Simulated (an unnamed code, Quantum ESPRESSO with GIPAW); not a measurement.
# Polymorphs of GaPO4 and their 31P parameters

All values are calculated: GIPAW with PBEsol, plane-wave PAW files from pslibrary 1.0.0 recipes, without spin-orbit coupling (Quantum ESPRESSO with GIPAW, a patched development version). Reference lines, from the same functional and files: 31P: δ = (270.4 − σ) / 1.153, zero at H3PO4 85%, fitted to 9 measured values, from AlPO4, BPO4, CaP2H6O9, CsH2PO4, GaPO4, Li3PO4, Na2PHO4 and NH4H2PO4, with a scatter of 1.1 ppm r.m.s., on σ without the shape term. Kinds of site that fitted badly were split off after the misses were seen, so the scatter is that of the points kept. Spans are on the shift scale, from tensors without the shape term.

Some cells are computed entries of the Materials Project and may be hypothetical forms.

2 structures of GaPO4 from crystal databases, some of which may be hypothetical or stable only far from ambient conditions:

| form | space group | atoms in the primitive cell | its edges (Å) | geometry | P sites |
| --- | --- | --- | --- | --- | --- |
| A | I-4 | 6 | 5.07, 5.07, 5.07 | atoms relaxed | PO4, Q4(4Ga) (1 atom) |
| B | P3_121 | 18 | 4.90, 4.90, 11.03 | atoms relaxed | PO4, Q4(4Ga) (3 atoms) |

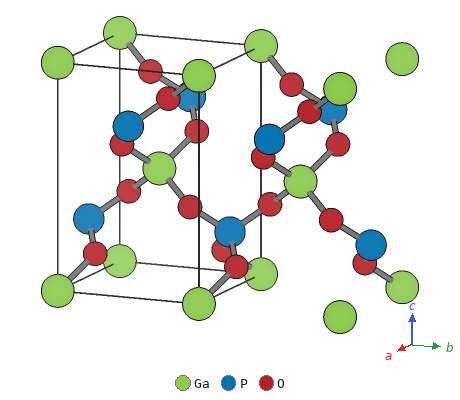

Form A (gallium green, phosphorus blue, oxygen red). Bonds to atoms that aren't drawn are left out. 1×2×1 conventional cells are drawn. Some periodic images of atoms are drawn too.

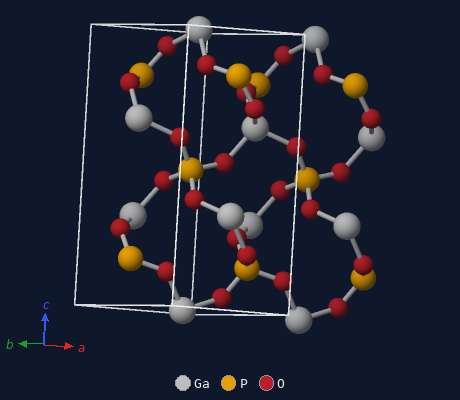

Form B (gallium light grey, phosphorus orange, oxygen red). 2×1×1 cells are drawn. Some periodic images of atoms are drawn too.

One of them gives these 31P lines:

| δ_iso (ppm) | relative area | span (ppm) |
| --- | --- | --- |
| -8.6 | 1 | 9.1 |

Simulated spectrum, 31P MAS at 25 kHz, 9.4 T (162.2 MHz), lines broadened by 1.2 ppm; rigid lattice, with dipolar and J couplings left out: a single narrow line at -8.6 ppm.

**Question.** Which form is it?

Form A (I-4). The calculated lines of all forms:

| form | δ_iso (ppm) | relative area | span (ppm) |
| --- | --- | --- | --- |
| A | -8.6 | 1 | 9.1 |
| B | -11.9 | 1 | 15.8 |

What tells it apart: from B, the span (9 against 16 ppm).

Wall times in the study that this comes from, which may hold more runs than are used here (PBEsol, GaPO4), on shared hosts:

| program | run | atoms | k-mesh | cutoff | hardware | wall time |
| --- | --- | --- | --- | --- | --- | --- |
| unnamed code | SCF and fields at the nuclei | 6 | 5×5×5 | 420 eV | 4 threads of Intel Xeon Platinum 8488C (Sapphire Rapids) | 1.1 s |

Each time is that of one step. Some steps read the files of earlier runs, which need not all be listed here.

[Hosts, paths, dates, database ids (printed as entryN), source tags and the programs' standing remarks are cut or masked in the printed files.]

[This study's Quantum ESPRESSO runs used a patched development version (8.0dev).]
